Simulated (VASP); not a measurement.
# Selenium: molecular dynamics

What do the atoms of Selenium do when heated? The start is a cell from a database of measured crystal structures.

Method: PBE; plane waves and PAW (Se), in VASP 6.6.1.

## (1) The starting structure

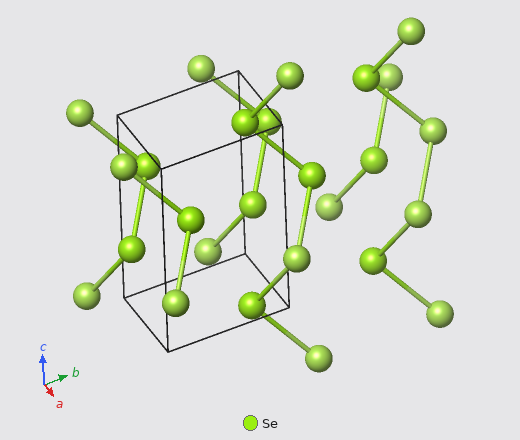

Start, viewed slightly off an axis; selenium green. 1×2×1 cells are drawn. Some periodic images of atoms are drawn too.

## (2) Relax the host

First cell and atoms are relaxed at a raised cutoff, so that later runs start from this functional's own cell.

INCAR reads:

```
SYSTEM = Se
PREC = Accurate
ENCUT = 350
EDIFF = 1E-06
NELM = 120
ISMEAR = 0
SIGMA = 0.1
LREAL = .FALSE.
ALGO = Normal
GGA = PE
NBANDS = 15
LORBIT = 11
LWAVE = .FALSE.
LCHARG = .FALSE.
KPAR = 4
LASPH = .TRUE.
IBRION = 2
NSW = 40
ISIF = 3
EDIFFG = -0.02
POTIM = 0.4
```

POSCAR reads:

```
Se
1.0
    4.3662000000      0.0000000000      0.0000000000
   -2.1831000000      3.7812401180      0.0000000000
    0.0000000000      0.0000000000      4.9536000000
Se
3
Direct
    0.7746000000      0.7746000000      0.0000000000
    0.0000000000      0.2254000000      0.6666666667
    0.2254000000      0.0000000000      0.3333333333
```

KPOINTS reads:

```
Automatic mesh
0
Gamma
5 5 4
0 0 0
```

The projector-augmented-wave data sets are Se (PBE family, release 64).

Started as:

```
mpirun -np 4 vasp_std
```

The program printed:

```text
[banner, memory and clock lines left out]
running    4 mpi-ranks, on    1 nodes
 distrk:  each k-point on    1 cores,    4 groups
 distr:  one band on    1 cores,    1 groups

 POSCAR found type information on POSCAR Se
 POSCAR found :  1 types and       3 ions
 LDA part: xc-table for (Slater+PW92), standard interpolation
 POSCAR, INCAR and KPOINTS ok, starting setup
 FFT: planning ... GRIDC
 FFT: planning ... GRID_SOFT
 FFT: planning ... GRID
 WAVECAR not read
 entering main loop
       N       E                     dE             d eps       ncg     rms          rms(c)
DAV:   1     0.665330705956E+02    0.66533E+02   -0.57326E+03   510   0.722E+02
DAV:   2    -0.669893711702E+01   -0.73232E+02   -0.69689E+02   700   0.144E+02
DAV:   3    -0.105209794163E+02   -0.38220E+01   -0.38137E+01   615   0.380E+01
DAV:   4    -0.105455535742E+02   -0.24574E-01   -0.24570E-01   678   0.363E+00
DAV:   5    -0.105457562401E+02   -0.20267E-03   -0.20266E-03   615   0.310E-01    0.705E+00
DAV:   6    -0.104875590784E+02    0.58197E-01   -0.36265E-02   559   0.124E+00    0.436E+00
DAV:   7    -0.104677725537E+02    0.19787E-01   -0.74475E-02   615   0.175E+00    0.201E-01
DAV:   8    -0.104670975184E+02    0.67504E-03   -0.89482E-03   552   0.606E-01    0.103E-01
DAV:   9    -0.104672058989E+02   -0.10838E-03   -0.30227E-04   713   0.116E-01    0.339E-02
DAV:  10    -0.104672505685E+02   -0.44670E-04   -0.52429E-05   580   0.503E-02    0.694E-03
DAV:  11    -0.104672540880E+02   -0.35195E-05   -0.86590E-06   706   0.182E-02    0.390E-03
DAV:  12    -0.104672539163E+02    0.17172E-06   -0.17003E-06   500   0.877E-03
   1 F= -.10467254E+02 E0= -.10467254E+02  d E =-.104673E+02
 curvature:   0.00 expect dE= 0.000E+00 dE for cont linesearch  0.000E+00
 trial: gam= 0.00000 g(F)=  0.223E-01 g(S)=  0.921E-01 ort = 0.000E+00 (trialstep = 0.100E+01)
 search vector abs. value=  0.114E+00
 bond charge predicted
       N       E                     dE             d eps       ncg     rms          rms(c)
DAV:   1    -0.106213328097E+02   -0.15408E+00   -0.43069E+00   510   0.114E+01    0.197E+00
DAV:   2    -0.105281041152E+02    0.93229E-01   -0.17181E-01   657   0.245E+00    0.108E+00
DAV:   3    -0.104912434991E+02    0.36861E-01   -0.10887E-01   524   0.166E+00    0.239E-01
DAV:   4    -0.104913312625E+02   -0.87763E-04   -0.15132E-03   657   0.239E-01    0.144E-01
DAV:   5    -0.104913637606E+02   -0.32498E-04   -0.21758E-04   615   0.962E-02    0.313E-02
DAV:   6    -0.104913717521E+02   -0.79916E-05   -0.19046E-05   643   0.279E-02    0.122E-02
DAV:   7    -0.104913733256E+02   -0.15734E-05   -0.15787E-06   486   0.836E-03    0.470E-03
DAV:   8    -0.104913742392E+02   -0.91366E-06   -0.12479E-06   451   0.661E-03
   2 F= -.10491374E+02 E0= -.10491374E+02  d E =-.241203E-01
[... from here on, the cycles between the ionic steps are left out ...]
   3 F= -.10502332E+02 E0= -.10502332E+02  d E =-.350778E-01
   4 F= -.10503354E+02 E0= -.10503354E+02  d E =-.102215E-02
   5 F= -.10504877E+02 E0= -.10504877E+02  d E =-.254556E-02
   6 F= -.10504904E+02 E0= -.10504904E+02  d E =-.257213E-02
   7 F= -.10505228E+02 E0= -.10505228E+02  d E =-.323774E-03
   8 F= -.10505979E+02 E0= -.10505979E+02  d E =-.107550E-02
   9 F= -.10506470E+02 E0= -.10506470E+02  d E =-.156646E-02
  10 F= -.10506571E+02 E0= -.10506571E+02  d E =-.100789E-03
  11 F= -.10506821E+02 E0= -.10506821E+02  d E =-.350933E-03
  12 F= -.10507093E+02 E0= -.10507093E+02  d E =-.622873E-03
  13 F= -.10506773E+02 E0= -.10506773E+02  d E =-.302862E-03
 curvature:  20.72 expect dE= 0.113E-01 dE for cont linesearch  0.128E-02
 ZBRENT: bracketing found
 ZBRENT: interpolating
 opt :   0.9489  next Energy=   -10.507134 (dE=-0.664E-03)
 bond charge predicted
       N       E                     dE             d eps       ncg     rms          rms(c)
DAV:   1    -0.105152660035E+02   -0.84929E-02   -0.28291E-01   510   0.282E+00    0.388E-01
DAV:   2    -0.105091281395E+02    0.61379E-02   -0.11088E-02   650   0.610E-01    0.214E-01
DAV:   3    -0.105071022475E+02    0.20259E-02   -0.65192E-03   517   0.409E-01    0.599E-02
DAV:   4    -0.105071109152E+02   -0.86677E-05   -0.15135E-04   650   0.777E-02    0.430E-02
DAV:   5    -0.105071172578E+02   -0.63426E-05   -0.39354E-05   608   0.368E-02    0.118E-02
DAV:   6    -0.105071174490E+02   -0.19122E-06   -0.49081E-06   657   0.125E-02
  14 F= -.10507117E+02 E0= -.10507117E+02  d E =-.647104E-03
 curvature:  -0.67 expect dE=-0.448E-05 dE for cont linesearch -0.140E-05
 trial: gam=-0.01277 g(F)=  0.846E-07 g(S)=  0.665E-05 ort =-0.180E-03 (trialstep = 0.247E+00)
 search vector abs. value=  0.138E-04
 reached required accuracy - stopping structural energy minimisation
```

Elapsed: 27 s, on 4 MPI ranks of Intel Xeon 6975P-C (Granite Rapids), shared host; peak memory 0.6 GiB; 86 s of CPU time.

The logs omit lines about the potential files and the build; timing stands in the text.

From OUTCAR (step 2):

```text
ion  position               nearest neighbor table
   1  0.775  0.775  0.000-   2 2.37   3 2.37
   2  0.000  0.225  0.667-   1 2.37   3 2.37
   3  0.225  0.000  0.333-   1 2.37   2 2.37

  LATTYP: Found a hexagonal cell.
 ALAT       =     4.3662000000
 C/A-ratio  =     1.1345334616

 Subroutine GETGRP returns: Found  6 space group operations
 (whereof  2 operations were pure point group operations)

The static configuration has the point symmetry C_2 .
 The point group associated with its full space group is D_3 .

 Found     17 irreducible k-points:

   k-points           NKPTS =     17   k-points in BZ     NKDIM =     17   number of bands    NBANDS=     15

   dimension x,y,z NGX =    28 NGY =   28 NGZ =   30
   dimension x,y,z NGXF=    56 NGYF=   56 NGZF=   60

   ENCUT  =  350.0 eV  25.72 Ry    5.07 a.u.   6.66  6.66  7.56*2*pi/ulx,y,z

   NELECT =      18.0000    total number of electrons

 k-points in reciprocal lattice and weights: Automatic mesh
   0.00000000  0.00000000  0.00000000       0.010
   0.20000000 -0.00000000  0.00000000       0.060
   0.40000000 -0.00000000  0.00000000       0.060
   0.20000000  0.20000000  0.00000000       0.060
   0.40000000  0.20000000  0.00000000       0.060
   0.00000000  0.00000000  0.25000000       0.020
   0.20000000 -0.00000000  0.25000000       0.060
   0.00000000  0.20000000  0.25000000       0.060
   0.40000000 -0.00000000  0.25000000       0.060
[...]
0.20000000  0.20000000  0.50000000       0.060
   0.40000000  0.20000000  0.50000000       0.060

 average (electrostatic) potential at core
       1 -56.8098       2 -56.8098       3 -56.8098

 E-fermi :   2.2511

 k-point     1 :       0.0000    0.0000    0.0000
  band No.  band energies     occupation
    ...
      5      -1.8505      2.00000
      6      -1.5650      2.00000
      7       0.0181      2.00000
      8       0.0181      2.00000
      9       1.5489      2.00000
     10       3.7768      0.00000
     11       3.7768      0.00000
     12       4.1415      0.00000
     13       7.7713      0.00000
     14       8.5131      0.00000
    ...

 k-point     2 :       0.2000   -0.0000    0.0000
  band No.  band energies     occupation
    ...
      5      -2.1516      2.00000
      6      -1.4311      2.00000
      7      -0.0031      2.00000
      8       0.3107      2.00000
      9       1.3045      2.00000
     10       3.7661      0.00000
     11       3.8189      0.00000
     12       4.4887      0.00000
     13       7.9912      0.00000
     14       8.2632      0.00000
    ...

 k-point     3 :       0.4000   -0.0000    0.0000
  band No.  band energies     occupation
    ...
      5      -2.4767      2.00000
      6      -1.3285      2.00000
      7      -0.5067      2.00000
      8       0.1917      2.00000
      9       1.0301      2.00000
     10       3.8502      0.00000
     11       4.2079      0.00000
     12       5.4516      0.00000
     13       7.6038      0.00000
     14       8.9542      0.00000
    ...

  Total       -0.0081706     -0.0081706      0.0195796      0.0000000      0.0000000     -0.0000000
  in kB       -0.1470221     -0.1470221      0.3523146      0.0000000      0.0000000     -0.0000000
  external PRESSURE =       0.0194235 kB  Pullay stress =       0.0000000 kB

  energy-cutoff  :      350.00
  volume of cell :       89.04
      direct lattice vectors                 reciprocal lattice vectors
     4.514268202 -0.000000000 -0.000000000     0.221519847  0.127894543 -0.000000000
    -2.257134101  3.909470943  0.000000000     0.000000000  0.255789086 -0.000000000
     0.000000000  0.000000000  5.045187903     0.000000000  0.000000000  0.198208673

 POSITION                                       TOTAL-FORCE (eV/Angst)
 -----------------------------------------------------------------------------------
      1.76127      3.05061     -0.00000        -0.000428     -0.000740      0.000000
     -0.49586      0.85886      3.36346        -0.000428      0.000740      0.000000
      0.99172     -0.00000      1.68173         0.000855     -0.000000     -0.000000
 -----------------------------------------------------------------------------------
    total drift:                                0.000000     -0.000000     -0.000000

  FREE ENERGIE OF THE ION-ELECTRON SYSTEM (eV)
  ---------------------------------------------------
  free  energy   TOTEN  =       -10.5071174490 eV

  energy  without entropy=      -10.5071174490  energy(sigma->0) =      -10.50711745

 reached required accuracy - stopping structural energy minimisation

 total charge
# of ion       s       p       d       tot
------------------------------------------
    1        1.510   2.165   0.051   3.726
    2        1.510   2.165   0.051   3.726
    3        1.510   2.165   0.051   3.726
--------------------------------------------------
tot          4.531   6.495   0.153  11.178

[... 3 further parts left out ...]
```

The gap is read on the k-mesh alone, so it is an upper bound where the band edges lie off the mesh. After so large a change of volume the plane waves of the start cell no longer fit, so the final stress carries a basis-set error. The run keeps the 6 symmetry operations of its start, so it cannot find a distortion of lower symmetry.

Step by step:

| step | energy less that of the first step (eV) | largest force (eV/Å) | pressure (GPa) | volume (Å³) |
| --- | --- | --- | --- | --- |
| 1 | 0.0000 | 0.4390 | 2.90 | 81.78 |
| 2 | -0.0241 | 0.3507 | -1.27 | 86.54 |
| 3 | -0.0351 | 0.0876 | 0.11 | 84.76 |
| 4 | -0.0361 | 0.0717 | 0.09 | 84.98 |
| 5 | -0.0376 | 0.0223 | 0.05 | 85.63 |
| 6 | -0.0376 | 0.0148 | 0.05 | 85.73 |
| 7 | -0.0380 | 0.0078 | 0.07 | 85.92 |
| 8 | -0.0387 | 0.0132 | 0.14 | 86.48 |
| 9 | -0.0392 | 0.0603 | 0.32 | 87.61 |
| 10 | -0.0393 | 0.0564 | 0.30 | 87.72 |
| 11 | -0.0396 | 0.0427 | 0.21 | 88.04 |
| 12 | -0.0398 | 0.0150 | 0.09 | 88.69 |
| 13 | -0.0395 | 0.0398 | -0.17 | 90.00 |
| 14 | -0.0399 | 0.0009 | 0.00 | 89.04 |

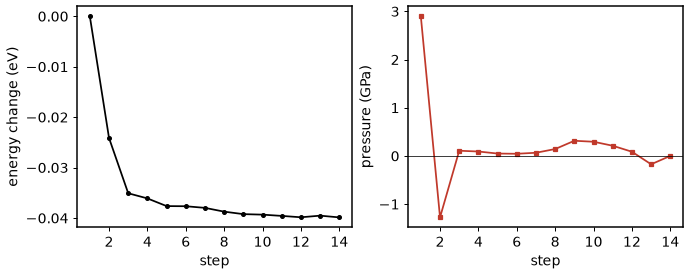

Energy and pressure along the relaxation.

| conventional cell, symmetrised | before | after | change |
| --- | --- | --- | --- |
| a (Å) | 4.366 | 4.514 | +3.4 % |
| b (Å) | 4.366 | 4.514 | +3.4 % |
| c (Å) | 4.954 | 5.045 | +1.8 % |
| volume (Å³/atom) | 27.26 | 29.68 | +8.9 % |

The atoms that moved most (Å, as changes of fractional coordinates times the final cell):

| atom | dx | dy | dz | length |
| --- | --- | --- | --- | --- |
| Se3 | -0.026 | 0.000 | 0.000 | 0.026 |
| Se2 | 0.013 | -0.022 | 0.000 | 0.026 |
| Se1 | 0.013 | 0.022 | 0.000 | 0.026 |

The relaxed structure:

```
Se
1.0
     4.51427    0.00000    0.00000
    -2.25713    3.90947    0.00000
     0.00000    0.00000    5.04519
Se
3
Direct
  0.78031 0.78031 0.00000
  0.00000 0.21969 0.66667
  0.21969 0.00000 0.33333
```

A gap read on the k-mesh alone can miss the band edges.

Numbers from this step:

- electronic cycles: 87
- electrons: 18
- free energy (TOTEN): -10.51 eV
- Fermi energy: 2.251 eV
- metallic: no
- gap on the k-mesh: 1.301 eV
- least direct gap on the k-mesh: 1.301 eV

The run ended after 14 ionic steps, 0.040 eV below its first step, once forces and stress met EDIFFG = -0.02.

## (3) Relax the host again, on a new basis

The volume changed by more than 5 %, so the plane waves of the start no longer fit; a second relaxation removes that error.

Changes to INCAR since step 2:

```diff
@@ -17,3 +17,3 @@
 IBRION = 2
-NSW = 40
+NSW = 30
 ISIF = 3
```

POSCAR reads:

```
Se
1.0
    4.5142682023      0.0000000000      0.0000000000
   -2.2571341012      3.9094709427      0.0000000000
    0.0000000000      0.0000000000      5.0451879035
Se
3
Direct
    0.7803135088      0.7803135088      0.0000000000
    0.0000000000      0.2196864912      0.6666666667
    0.2196864912      0.0000000000      0.3333333333
```

KPOINTS is that of step 2.

Started as:

```
mpirun -np 4 vasp_std
```

The program printed:

```text
[... set-up lines as in an earlier step ...]
 entering main loop
       N       E                     dE             d eps       ncg     rms          rms(c)
DAV:   1     0.690923758815E+02    0.69092E+02   -0.57444E+03   510   0.720E+02
DAV:   2    -0.613976720257E+01   -0.75232E+02   -0.72224E+02   657   0.143E+02
DAV:   3    -0.105627946019E+02   -0.44230E+01   -0.44044E+01   629   0.400E+01
DAV:   4    -0.105945704295E+02   -0.31776E-01   -0.31768E-01   685   0.402E+00
DAV:   5    -0.105948304447E+02   -0.26002E-03   -0.26001E-03   629   0.350E-01    0.646E+00
DAV:   6    -0.105309887899E+02    0.63842E-01   -0.38802E-02   636   0.128E+00    0.399E+00
DAV:   7    -0.105088308678E+02    0.22158E-01   -0.78843E-02   594   0.179E+00    0.201E-01
DAV:   8    -0.105082425964E+02    0.58827E-03   -0.93807E-03   573   0.609E-01    0.984E-02
DAV:   9    -0.105083754756E+02   -0.13288E-03   -0.29621E-04   720   0.117E-01    0.316E-02
DAV:  10    -0.105084208541E+02   -0.45379E-04   -0.60875E-05   636   0.534E-02    0.792E-03
DAV:  11    -0.105084245533E+02   -0.36992E-05   -0.97354E-06   699   0.188E-02    0.397E-03
DAV:  12    -0.105084243550E+02    0.19833E-06   -0.19288E-06   507   0.921E-03
   1 F= -.10508424E+02 E0= -.10508424E+02  d E =-.105084E+02
 curvature:   0.00 expect dE= 0.000E+00 dE for cont linesearch  0.000E+00
 trial: gam= 0.00000 g(F)=  0.115E-06 g(S)=  0.674E-05 ort = 0.000E+00 (trialstep = 0.100E+01)
 search vector abs. value=  0.685E-05
 reached required accuracy - stopping structural energy minimisation
```

It took 3.8 s on 4 MPI ranks; peak memory 0.58 GiB; 10 s of CPU time.

OUTCAR, selected parts (step 3):

```text
  LATTYP: Found a hexagonal cell.
 ALAT       =     4.5142682023
 C/A-ratio  =     1.1176092508

 Found     17 irreducible k-points:

   dimension x,y,z NGX =    28 NGY =   28 NGZ =   32
   dimension x,y,z NGXF=    56 NGYF=   56 NGZF=   64

   ENCUT  =  350.0 eV  25.72 Ry    5.07 a.u.   6.89  6.89  7.70*2*pi/ulx,y,z

   NELECT =      18.0000    total number of electrons

 E-fermi :   2.2505

 k-point     1 :       0.0000    0.0000    0.0000
  band No.  band energies     occupation
    ...
      5      -1.8510      2.00000
      6      -1.5654      2.00000
      7       0.0178      2.00000
      8       0.0178      2.00000
      9       1.5485      2.00000
     10       3.7765      0.00000
     11       3.7765      0.00000
     12       4.1412      0.00000
     13       7.7705      0.00000
     14       8.5123      0.00000
    ...

 k-point     2 :       0.2000   -0.0000    0.0000
  band No.  band energies     occupation
    ...
      5      -2.1520      2.00000
      6      -1.4314      2.00000
      7      -0.0035      2.00000
      8       0.3103      2.00000
      9       1.3042      2.00000
     10       3.7657      0.00000
     11       3.8185      0.00000
     12       4.4884      0.00000
     13       7.9905      0.00000
     14       8.2624      0.00000
    ...

  Total       -0.0083982     -0.0083982      0.0195618      0.0000000      0.0000000      0.0000000
  in kB       -0.1511179     -0.1511179      0.3519958      0.0000000      0.0000000      0.0000000
  external PRESSURE =       0.0165867 kB  Pullay stress =       0.0000000 kB

  energy-cutoff  :      350.00
  volume of cell :       89.04
      direct lattice vectors                 reciprocal lattice vectors
     4.514268202  0.000000000  0.000000000     0.221519847  0.127894543  0.000000000
    -2.257134101  3.909470943  0.000000000     0.000000000  0.255789086  0.000000000
     0.000000000  0.000000000  5.045187903     0.000000000  0.000000000  0.198208673

 POSITION                                       TOTAL-FORCE (eV/Angst)
 -----------------------------------------------------------------------------------
      1.76127      3.05061      0.00000        -0.000498     -0.000863      0.000000
     -0.49586      0.85886      3.36346        -0.000498      0.000863      0.000000
      0.99172      0.00000      1.68173         0.000996      0.000000     -0.000000
 -----------------------------------------------------------------------------------
    total drift:                               -0.000003     -0.000006      0.000000

  FREE ENERGIE OF THE ION-ELECTRON SYSTEM (eV)
  ---------------------------------------------------
  free  energy   TOTEN  =       -10.5084243550 eV

  energy  without entropy=      -10.5084243550  energy(sigma->0) =      -10.50842435

 total charge
# of ion       s       p       d       tot
------------------------------------------
    1        1.510   2.166   0.051   3.727
    2        1.510   2.166   0.051   3.727
    3        1.510   2.166   0.051   3.727
--------------------------------------------------
tot          4.531   6.497   0.153  11.180

[... 4 parts as in an earlier step ...]

[... 7 further parts left out ...]
```

CONTCAR:

```
Se
   1.00000000000000
     4.5142682023000003    0.0000000000000000    0.0000000000000000
    -2.2571341012000001    3.9094709427000001    0.0000000000000000
     0.0000000000000000    0.0000000000000000    5.0451879034999996
  Se
     3
Direct
     0.7803135087999991    0.7803135087999991    0.0000000000000000
     0.0000000000000000    0.2196864912000009    0.6666666667000030
     0.2196864912000009    0.0000000000000000    0.3333333332999970
```

Little changed from the start: no atom moved by 0.005 Å and no cell edge by 0.1 %.

This step gave:

```yaml
electronic_cycles: 12
```

The start already met the threshold, so nothing moved.

(Part 1 of 3 ends here.)

[Lines on the potential files, build, host, timing and source positions are cut from VASP's logs without a mark.]

[Logs are printed without paths, hosts, clocks, repeated set-up lines and the standing remarks that a program may print on its own settings, such as how far it seeks lower states.]

[Hosts, paths, dates, database ids (printed as entryN), source tags and the programs' standing remarks are cut or masked in the printed files.]

[Runs that stopped without an error message from VASP are left out.]
